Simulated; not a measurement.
# How the lattice of CaSe takes up heat

CaSe in the cubic space group Fm3̄m; a = 5.791 Å. The phonons behind the curve were computed with LDA by density-functional perturbation theory on 4 × 4 × 4 wavevectors, at the computed lattice constants.

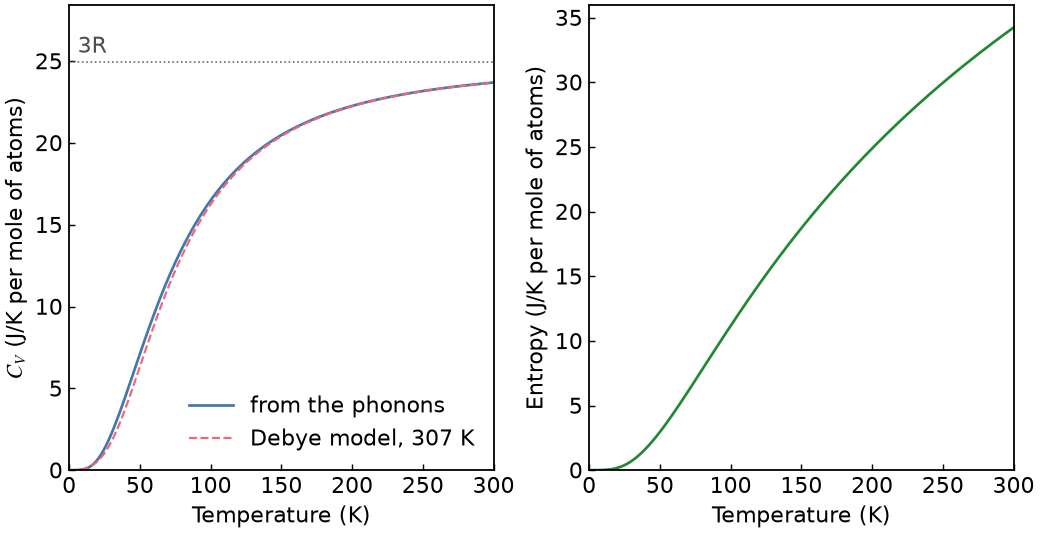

At 300 K the heat capacity is 23.7 J/K per mole of atoms, 95 % of the classical 3R = 24.9. Half of 3R is reached at 74 K and 90 % at 208 K. The highest phonon frequency is 268 cm⁻¹, which corresponds to 385 K: far below that temperature the stiffest modes are hardly excited. The dashed line is a Debye model with 307 K, taken from the second moment of the spectrum. It departs most near 47 K, where it is 0.8 J/K lower than the sum over the computed modes. The vibrational entropy at 300 K is 34.2 J/K per mole of atoms. All of this is harmonic, at constant volume.

Cost of the run (DFPT phonons, LDA, CaSe, 2 atoms, k-mesh 8×8×8, cutoff 420 eV, q-mesh 4×4×4): 1.7 min of wall time on 4 threads of Arm Neoverse V2, shared host.
